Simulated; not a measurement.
**HC2Cl5: properties at the relaxed cell**

This session takes HC2Cl5 and sets out to relax it again with other functionals.

Method: DFT PBE+D3(BJ), scalar-relativistic, plane waves, PAW.

## 1. The system as given

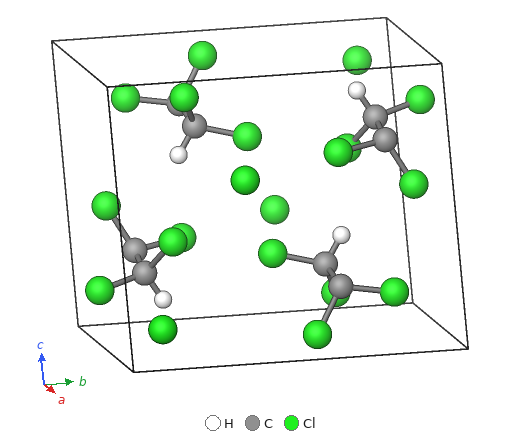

Start, viewed slightly off an axis; hydrogen white, carbon grey, chlorine green.

Coordinates:

```
CELL_PARAMETERS angstrom
6.57069 0.00000 -0.05835
0.00000 11.51026 0.00000
-3.05550 0.00000 8.99189
ATOMIC_POSITIONS crystal
H 0.34513 0.20715 0.13240
H 0.65487 0.70715 0.36760
H 0.65487 0.79285 0.86760
H 0.34513 0.29285 0.63240
C 0.16573 0.16414 0.27970
C 0.83427 0.66414 0.22030
C 0.83427 0.83586 0.72030
C 0.16573 0.33586 0.77970
C 0.37104 0.15553 0.23376
C 0.62896 0.65553 0.26624
C 0.62896 0.84447 0.76624
C 0.37104 0.34447 0.73376
Cl 0.11522 0.31416 0.30363
Cl 0.88478 0.81416 0.19637
Cl 0.88478 0.68584 0.69637
Cl 0.11522 0.18584 0.80363
Cl 0.19629 0.08629 0.44679
Cl 0.80371 0.58629 0.05321
Cl 0.80371 0.91371 0.55321
Cl 0.19629 0.41371 0.94679
Cl 0.94303 0.10709 0.13189
Cl 0.05697 0.60709 0.36811
Cl 0.05697 0.89291 0.86811
Cl 0.94303 0.39291 0.63189
Cl 0.59886 0.21350 0.37499
Cl 0.40114 0.71350 0.12501
Cl 0.40114 0.78650 0.62501
Cl 0.59886 0.28650 0.87499
Cl 0.42181 0.00987 0.19300
Cl 0.57819 0.50987 0.30700
Cl 0.57819 0.99013 0.80700
Cl 0.42181 0.49013 0.69300
```

It is the result of an earlier relaxation at this level (volume 21.19 Å³/atom; gap on the mesh: 4.62 eV).

## 2. The cell under PBEsol

Input file input.yaml:

```yaml
crystal:
  lattice:
    - [6.5706860761, 0.0, -0.0583531909]
    - [0.0, 11.5102591555, 0.0]
    - [-3.0555006068, 0.0, 8.9918889999]
  atoms:
    - { symbol: H, position: [0.3451318719, 0.2071474923, 0.1324011101] }
    - { symbol: H, position: [0.6548681281, 0.7071474923, 0.3675988899] }
    - { symbol: H, position: [0.6548681281, 0.7928525077, 0.8675988899] }
    - { symbol: H, position: [0.3451318719, 0.2928525077, 0.6324011101] }
    - { symbol: C, position: [0.1657320768, 0.1641394163, 0.2796956304] }
    - { symbol: C, position: [0.8342679232, 0.6641394163, 0.2203043696] }
    - { symbol: C, position: [0.8342679232, 0.8358605837, 0.7203043696] }
    - { symbol: C, position: [0.1657320768, 0.3358605837, 0.7796956304] }
    - { symbol: C, position: [0.3710384427, 0.1555305577, 0.2337605117] }
    - { symbol: C, position: [0.6289615573, 0.6555305577, 0.2662394883] }
    - { symbol: C, position: [0.6289615573, 0.8444694423, 0.7662394883] }
    - { symbol: C, position: [0.3710384427, 0.3444694423, 0.7337605117] }
    - { symbol: Cl, position: [0.1152200019, 0.3141628933, 0.3036344292] }
    - { symbol: Cl, position: [0.8847799981, 0.8141628933, 0.1963655708] }
    - { symbol: Cl, position: [0.8847799981, 0.6858371067, 0.6963655708] }
    - { symbol: Cl, position: [0.1152200019, 0.1858371067, 0.8036344292] }
    - { symbol: Cl, position: [0.1962871766, 0.0862865656, 0.446787589] }
    - { symbol: Cl, position: [0.8037128234, 0.5862865656, 0.053212411] }
    - { symbol: Cl, position: [0.8037128234, 0.9137134344, 0.553212411] }
    - { symbol: Cl, position: [0.1962871766, 0.4137134344, 0.946787589] }
    - { symbol: Cl, position: [0.9430306849, 0.1070863737, 0.1318949649] }
    - { symbol: Cl, position: [0.0569693151, 0.6070863737, 0.3681050351] }
    - { symbol: Cl, position: [0.0569693151, 0.8929136263, 0.8681050351] }
    - { symbol: Cl, position: [0.9430306849, 0.3929136263, 0.6318949649] }
    - { symbol: Cl, position: [0.5988638882, 0.2135003858, 0.3749918473] }
    - { symbol: Cl, position: [0.4011361118, 0.7135003858, 0.1250081527] }
    - { symbol: Cl, position: [0.4011361118, 0.7864996142, 0.6250081527] }
    - { symbol: Cl, position: [0.5988638882, 0.2864996142, 0.8749918473] }
    - { symbol: Cl, position: [0.4218116821, 0.0098723511, 0.1930006012] }
    - { symbol: Cl, position: [0.5781883179, 0.5098723511, 0.3069993988] }
    - { symbol: Cl, position: [0.5781883179, 0.9901276489, 0.8069993988] }
    - { symbol: Cl, position: [0.4218116821, 0.4901276489, 0.6930006012] }
basis:
  ecutwfc: 420
kpoints:
  mp_grid: { grid: [4, 2, 4] }
hamiltonian:
  xc: pbesol
scf:
  occupations: { method: gaussian, width: 0.02 }
output:
  forces: true
  stress: true
  eigenvalues: true
relax:
  adjacent_minimum: "off"
  f_tol: 0.005
  max_steps: 50
  cell: { stress_tol: 0.05 }
```

Command:

```bash
$ dft run input.yaml --threads 8 --pin off --max-ram 22528MiB --backend cpu --events-out ev --progress --plain --runs-dir out
```

Log:

```text
Warning: RAYON_NUM_THREADS=8 ignored (pool sized by the plan → 8); use --threads N
Engine: dft, x86_64-unknown-linux-gnu
Pseudopotentials: kind: paw
Pseudopotential: H, paw, valence charge 1, recommended cutoff 420 eV (normal), H.paw
Pseudopotential: C, paw, valence charge 4, recommended cutoff 420 eV (normal), C.paw
Pseudopotential: Cl, paw, valence charge 7, recommended cutoff 420 eV (normal), Cl.paw
Functional definition: PBEsol
  exchange = pbesol_x
  correlation = pbesol_c
Crystal: 32 atoms, lattice volume = 678.007 Å³
Basis set: ecut = 420 eV, 13205 PW (Γ), exchange–correlation on 90×160×128 points (8 copies of the dense FFT grid, shifted against one another)
Bands: 120, of which v1, the nominal top of the filled ones, is band 88 counted from 1 (87 counted from 0)
Symmetry: 4 space group operations
Space group: P21/c (ITA 14), of the structure as read, at distance tolerance 8.8e-5 Å
k-points: 20 of 32
Non-local potential: H, projectors of the file, l = 0: 2, l = 1: 1
Non-local potential: C, projectors of the file, l = 0: 2, l = 1: 2, l = 2: 1
Non-local potential: Cl, projectors of the file, l = 0: 2, l = 1: 2, l = 2: 2
PAW form: soft (Blöchl's): semilocal exchange-correlation on the pseudo side does not see the compensation charge
PAW frozen core: C, regenerated for the run's functional, and the local potential with it (the file was generated under x = pbe(κ = 0.804, μ = 0.2195149727645171), c = pbe(β = 0.06672455060314922))
PAW frozen core: Cl, regenerated for the run's functional, and the local potential with it (the file was generated under x = pbe(κ = 0.804, μ = 0.2195149727645171), c = pbe(β = 0.06672455060314922))
PAW one-centre angular grid: H, 110 points (default); XC on 64 Gauss nodes
PAW one-centre angular grid: C, 110 points (default); XC on 64 Gauss nodes
PAW one-centre angular grid: Cl, 110 points (default); XC on 64 Gauss nodes
Initial density: superposition of atomic densities (neutral atoms: chi_scale 0, normalization atom), corrected by the library's trained network
Initial wavefunctions: pseudopotential atomic-orbital guess
Functional: x = pbesol(κ = 0.804, μ = 0.12345679012345678), c = pbesol(β = 0.046)
SCF iter   1: F=—  HF=-23258.138097 eV  |F-HF|=—  |Δ(HF+E_count)|=         —  Δρ=3.86e-3  dr2=1.02e-1  ethr=1.77e-3  ⟨swp⟩=6.1  Hψ=9925  notcnv=0  defer=131
preconditioner: auto → Resta (q_TF=auto, 2.179 Å⁻¹)  ε∞=3.2  [insulator: Δε(μ)=4.589 eV  Ē_g=12.621 eV  σ=0.020 eV  W_gap=1.00  n_scr=126 (ndim 8)  ℏωp=18.9 eV  f_vac=0.098  D(μ)=0.00/eV (n_scr^D=0)  ε∞_Penn≈3.2]
SCF iter   2: F=—  HF=-23258.125899 eV  |F-HF|=—  |Δ(HF+E_count)|=   1.22e-2  Δρ=1.80e-3  dr2=1.93e-2  ethr=5.77e-5  ⟨swp⟩=2.0  Hψ=4628  notcnv=0  defer=530
SCF iter   3: F=—  HF=-23258.125981 eV  |F-HF|=—  |Δ(HF+E_count)|=   8.26e-5  Δρ=5.70e-4  dr2=3.23e-3  ethr=1.10e-5  ⟨swp⟩=2.0  Hψ=3260  notcnv=0  defer=530
SCF iter   4: F=—  HF=-23258.125841 eV  |F-HF|=—  |Δ(HF+E_count)|=   1.40e-4  Δρ=1.73e-4  dr2=1.88e-4  ethr=1.83e-6  ⟨swp⟩=3.0  Hψ=4027  notcnv=0  defer=530
SCF iter   5: F=—  HF=-23258.126031 eV  |F-HF|=—  |Δ(HF+E_count)|=   1.90e-4  Δρ=4.68e-5  dr2=1.75e-5  ethr=1.07e-7  ⟨swp⟩=2.0  Hψ=3076  notcnv=0  defer=530
SCF iter   6: F=—  HF=-23258.126143 eV  |F-HF|=—  |Δ(HF+E_count)|=   1.12e-4  Δρ=1.94e-5  dr2=2.96e-6  ethr=9.93e-9  ⟨swp⟩=2.0  Hψ=3628  notcnv=0  defer=530
SCF iter   7: F=—  HF=-23258.126145 eV  |F-HF|=—  |Δ(HF+E_count)|=   2.07e-6  Δρ=7.80e-6  dr2=4.96e-7  ethr=1.68e-9  ⟨swp⟩=2.0  Hψ=3542  notcnv=0  defer=530
SCF iter   8: F=-23258.126146 eV  HF=-23258.126146 eV  |F-HF|=1.69e-8  |Δ(HF+E_count)|=   3.56e-7  Δρ=1.58e-6  dr2=2.76e-8  ethr=5.68e-11  ⟨swp⟩=14.8  Hψ=13159  notcnv=0
SCF 1 converged in 8 iterations: F = -23258.126146 eV  dr2 = 2.76e-8
relax step   1: F+E_penalty+E_count = -23258.12614574 eV  Δ(F+E_penalty+E_count) = +0.000e0 eV  max|allowed force component| = 2.748e-1 eV/Å  Δτ_max = 0.0000 Å  P = -0.612 GPa  Ω = 678.007 Å³  (8 SCF iters, dr2 threshold 1.00e-7 eV, accepted)
[... from here on, the SCF cycles and remarks between the steps are left out, and one step in 2 is shown ...]
relax step   2: F+E_penalty+E_count = -23258.16496934 eV  Δ(F+E_penalty+E_count) = -3.882e-2 eV  max|allowed force component| = 1.634e-1 eV/Å  Δτ_max = 0.0725 Å  P = -0.264 GPa  Ω = 698.792 Å³  energy of the carried Pulay correction = -9.925e-3 eV  (6 SCF iters, dr2 threshold 3.20e-6 eV, accepted)
relax step   4: F+E_penalty+E_count = -23258.17590136 eV  Δ(F+E_penalty+E_count) = -1.896e-3 eV  max|allowed force component| = 3.418e-2 eV/Å  Δτ_max = 0.0166 Å  P = +0.021 GPa  Ω = 706.599 Å³  energy of the carried Pulay correction = -1.358e-2 eV  (6 SCF iters, dr2 threshold 2.08e-7 eV, accepted)
relax step   6: F+E_penalty+E_count = -23258.17753076 eV  Δ(F+E_penalty+E_count) = -1.338e-4 eV  max|allowed force component| = 2.305e-2 eV/Å  Δτ_max = 0.0174 Å  P = +0.006 GPa  Ω = 707.058 Å³  energy of the carried Pulay correction = -1.379e-2 eV  (8 SCF iters, dr2 threshold 1.62e-8 eV, accepted)
relax step   8: F+E_penalty+E_count = -23258.17726461 eV  Δ(F+E_penalty+E_count) = +1.231e-4 eV  max|allowed force component| = 4.280e-3 eV/Å  Δτ_max = 0.0101 Å  P = -0.006 GPa  Ω = 708.636 Å³  energy of the carried Pulay correction = -1.452e-2 eV  (7 SCF iters, dr2 threshold 1.33e-8 eV, accepted)
relax step  10: F+E_penalty+E_count = -23258.17731479 eV  Δ(F+E_penalty+E_count) = -5.606e-5 eV  max|allowed force component| = 5.203e-3 eV/Å  Δτ_max = 0.0042 Å  P = +0.001 GPa  Ω = 708.665 Å³  energy of the carried Pulay correction = -1.454e-2 eV  (7 SCF iters, dr2 threshold 2.42e-9 eV, accepted)
relax step  12: F+E_penalty+E_count = -23258.19794573 eV  Δ(F+E_penalty+E_count) = -2.059e-2 eV  max|allowed force component| = 8.649e-3 eV/Å  Δτ_max = 0.0000 Å  P = +0.037 GPa  Ω = 708.579 Å³  stress off target by 7.84e-2 GPa  SCF on the basis re-selected at this cell (its energy is not comparable with the rows above)  (6 SCF iters)
relax step  14: F+E_penalty+E_count = -23258.19515299 eV  Δ(F+E_penalty+E_count) = +1.916e-3 eV  max|allowed force component| = 4.696e-3 eV/Å  Δτ_max = 0.0202 Å  P = +0.009 GPa  Ω = 718.766 Å³  energy of the carried Pulay correction = -5.152e-3 eV  (8 SCF iters, dr2 threshold 5.02e-9 eV, accepted)
relax step  16: F+E_penalty+E_count = -23258.20098224 eV  Δ(F+E_penalty+E_count) = -6.460e-3 eV  max|allowed force component| = 1.986e-3 eV/Å  Δτ_max = 0.0000 Å  P = +0.004 GPa  Ω = 720.128 Å³  stress off target by 1.34e-2 GPa  SCF on the basis re-selected at this cell (its energy is not comparable with the rows above)  (5 SCF iters)
[... 1 line left out ...]
SCF converged after 5 iterations
Free energy (F): -23258.200982 eV
Harris-Foulkes:  -23258.200982 eV  (|F-HF|=1.92e-9)
Internal energy: -23258.200982 eV  (E = F + TS)
E sigma→0 (E₀):  -23258.200982 eV
Fermi energy:    2.439439 eV
--- Per-component energies (eV) ---
  E_band       = -1028.593359
  E_kinetic    = 3963.160280
  E_local      = -9022.238369  (includes V_loc(G=0)·N_el)
  E_nonlocal   = 800.900574
  E_hartree    = 3074.222141
  E_xc         = -2518.591789
  E_vxc        = -2923.662754  (∫ρ·V_xc dr)
  E_paw        = -13594.356865  (= ΣΔE_a)
  E_vpaw       = 4.805622  (= ΣTr[D̂ρ^β])
  E_aug_tail   = -0.003241  (compensation charges beyond the density's cutoff)
  E_ewald      = -5963.031159
  E_core_change = 1.737446  (= ΣΔE_core)
  E_smearing   = -0.000000  (= −TS)
  E_closure    = -0.000000  (closes the sum)
  Σ components = -23258.200982   (vs F -23258.200982, Δ=0.00e0)
--- Forces (eV/Å), atoms counted from 1 ---
  atom   1  H      0.00055760     0.00026352    -0.00049885
  atom   2  H     -0.00055760     0.00026352     0.00049885
  atom   3  H     -0.00055760    -0.00026352     0.00049885
  atom   4  H      0.00055760    -0.00026352    -0.00049885
  atom   5  C     -0.00005418     0.00138422    -0.00153619
  atom   6  C      0.00005418     0.00138422     0.00153619
  atom   7  C      0.00005418    -0.00138422     0.00153619
  atom   8  C     -0.00005418    -0.00138422    -0.00153619
  atom   9  C     -0.00080532     0.00086172     0.00040952
  atom  10  C      0.00080532     0.00086172    -0.00040952
  atom  11  C      0.00080532    -0.00086172    -0.00040952
  atom  12  C     -0.00080532    -0.00086172     0.00040952
  atom  13  Cl     0.00198567    -0.00153338     0.00042531
  atom  14  Cl    -0.00198567    -0.00153338    -0.00042531
  atom  15  Cl    -0.00198567     0.00153338    -0.00042531
  atom  16  Cl     0.00198567     0.00153338     0.00042531
  atom  17  Cl     0.00079167    -0.00002127     0.00095708
  atom  18  Cl    -0.00079167    -0.00002127    -0.00095708
  atom  19  Cl    -0.00079167     0.00002127    -0.00095708
  atom  20  Cl     0.00079167     0.00002127     0.00095708
  atom  21  Cl    -0.00116235     0.00030250    -0.00100267
  atom  22  Cl     0.00116235     0.00030250     0.00100267
  atom  23  Cl     0.00116235    -0.00030250     0.00100267
  atom  24  Cl    -0.00116235    -0.00030250    -0.00100267
  atom  25  Cl    -0.00135243     0.00046459     0.00022042
  atom  26  Cl     0.00135243     0.00046459    -0.00022042
  atom  27  Cl     0.00135243    -0.00046459    -0.00022042
  atom  28  Cl    -0.00135243    -0.00046459     0.00022042
  atom  29  Cl     0.00006008    -0.00131329    -0.00039814
  atom  30  Cl    -0.00006008    -0.00131329     0.00039814
  atom  31  Cl    -0.00006008     0.00131329     0.00039814
  atom  32  Cl     0.00006008     0.00131329    -0.00039814
  max |Σ_I F_I| component: 6.51e-19 eV/Å
--- Stress (GPa, compression-positive) ---
        0.009710       0.000000      -0.006558
        0.000000       0.002137       0.000000
       -0.006558       0.000000       0.001597
  P = ⅓ Tr σ = 0.0045 GPa (0.045 kbar)
--- Band table (eV; the first three rows and the last of 20) ---
[... 4 lines left out ...]
--- Relaxed structure (14 steps of the walk, 14 accepted, 2 SCFs on fresh bases) ---
  F+E_penalty+E_count = -23258.20098224 eV   max|allowed force component| = 1.986e-3 eV/Å   (the final SCF, on the basis selected at the relaxed cell)
  cell:  # Å, volume = 720.1279 Å³
    - [6.892394899001129, 3.16646167029642e-17, -0.20095794688429922]
    - [5.540884250918641e-17, 11.631338060474455, -6.7491483617035544e-18]
    - [-3.3994550361962514, -1.9981248181653935e-17, 9.081876541765295]
  atoms:
    - { symbol: H, position: [0.3173263981206955, 0.21036507443364744, 0.12478090151594304] }
    - { symbol: H, position: [0.6826736018793045, 0.7103650744336476, 0.37521909848405693] }
    - { symbol: H, position: [0.6826736018793045, 0.7896349255663526, 0.8752190984840568] }
    - { symbol: H, position: [0.3173263981206955, 0.28963492556635256, 0.6247809015159431] }
    - { symbol: C, position: [0.16937594494531572, 0.1635582110966193, 0.27714022533604743] }
    - { symbol: C, position: [0.8306240550546843, 0.6635582110966192, 0.22285977466395254] }
    - { symbol: C, position: [0.8306240550546842, 0.8364417889033807, 0.7228597746639525] }
    - { symbol: C, position: [0.16937594494531574, 0.33644178890338083, 0.7771402253360474] }
    - { symbol: C, position: [0.35840900303341894, 0.16045422057972022, 0.22853609772533723] }
    - { symbol: C, position: [0.6415909969665813, 0.6604542205797203, 0.27146390227466277] }
    - { symbol: C, position: [0.6415909969665812, 0.8395457794202796, 0.7714639022746628] }
    - { symbol: C, position: [0.3584090030334188, 0.3395457794202798, 0.7285360977253371] }
    - { symbol: Cl, position: [0.11235852597694093, 0.3096669277810228, 0.2997799074912129] }
    - { symbol: Cl, position: [0.8876414740230589, 0.8096669277810227, 0.20022009250878714] }
    - { symbol: Cl, position: [0.8876414740230594, 0.6903330722189772, 0.7002200925087873] }
    - { symbol: Cl, position: [0.11235852597694085, 0.1903330722189773, 0.7997799074912126] }
    - { symbol: Cl, position: [0.22194821524231578, 0.08723191495979275, 0.4447490554538594] }
    - { symbol: Cl, position: [0.7780517847576842, 0.5872319149597928, 0.05525094454614063] }
    - { symbol: Cl, position: [0.7780517847576844, 0.9127680850402076, 0.5552509445461404] }
    - { symbol: Cl, position: [0.22194821524231584, 0.4127680850402074, 0.9447490554538596] }
    - { symbol: Cl, position: [0.9505063403549738, 0.10217169161365558, 0.13263716003704829] }
    - { symbol: Cl, position: [0.04949365964502633, 0.6021716916136555, 0.36736283996295166] }
    - { symbol: Cl, position: [0.04949365964502628, 0.8978283083863448, 0.8673628399629517] }
    - { symbol: Cl, position: [0.9505063403549738, 0.3978283083863445, 0.6326371600370482] }
    - { symbol: Cl, position: [0.5811636913885642, 0.224260853041784, 0.3645320936681028] }
    - { symbol: Cl, position: [0.41883630861143606, 0.7242608530417841, 0.1354679063318972] }
    - { symbol: Cl, position: [0.41883630861143584, 0.7757391469582161, 0.635467906331897] }
    - { symbol: Cl, position: [0.5811636913885643, 0.275739146958216, 0.8645320936681029] }
    - { symbol: Cl, position: [0.41521937344148707, 0.018192882551638596, 0.1918247874594138] }
    - { symbol: Cl, position: [0.584780626558513, 0.5181928825516386, 0.30817521254058616] }
    - { symbol: Cl, position: [0.5847806265585129, 0.9818071174483616, 0.8081752125405863] }
    - { symbol: Cl, position: [0.415219373441487, 0.48180711744836136, 0.6918247874594137] }
```

Wall time 3.6 min (8 threads of Intel Xeon 6975P-C (Granite Rapids), shared host); peak memory 4.4 GiB.

Relaxation path:

```
step  energy from step 1 (eV/cell)  largest force component (eV/Å)  pressure (GPa)  volume (Å³)
   1                        0.0000                          0.2748           -0.61       678.01
   2                       -0.0388                          0.1634           -0.26       698.79
   3                       -0.0479                          0.0578            0.00       707.03
   4                       -0.0498                          0.0342            0.02       706.60
   5                       -0.0513                          0.0161            0.02       706.36
   6                       -0.0514                          0.0231            0.01       707.06
   7                       -0.0512                          0.0146           -0.01       708.13
   8                       -0.0511                          0.0043           -0.01       708.64
   9                       -0.0511                          0.0062            0.00       708.75
  10                       -0.0512                          0.0052            0.00       708.67
  11                       -0.0512                          0.0014            0.00       708.58
  12                       -0.0718                          0.0086            0.04       708.58
  13                       -0.0709                          0.0090            0.00       713.53
  14                       -0.0690                          0.0047            0.01       718.77
  15                       -0.0684                          0.0030            0.00       720.13
  16                       -0.0748                          0.0020            0.00       720.13
```

Step 1 is the start. Steps 12, 16 each repeat the geometry before them on a plane-wave basis chosen anew, so the energy can jump there without any move.

|  | before | after | change |
| --- | --- | --- | --- |
| a (Å) | 6.571 | 6.895 | +4.9 % |
| b (Å) | 11.510 | 11.631 | +1.1 % |
| c (Å) | 9.497 | 9.697 | +2.1 % |
| β (°) | 109.28 | 112.19 | +2.7 % |
| volume (Å³/atom) | 21.19 | 22.50 | +6.2 % |
| shortest distance (Å) | 1.096 | 1.102 | +0.6 % |
| space group (0.01 Å) | P2_1/c | P2_1/c | same |

Forces and stress were held to the start's 4 operations: a distortion of lower symmetry was not tested.

(Part 1 of 4 ends here.)
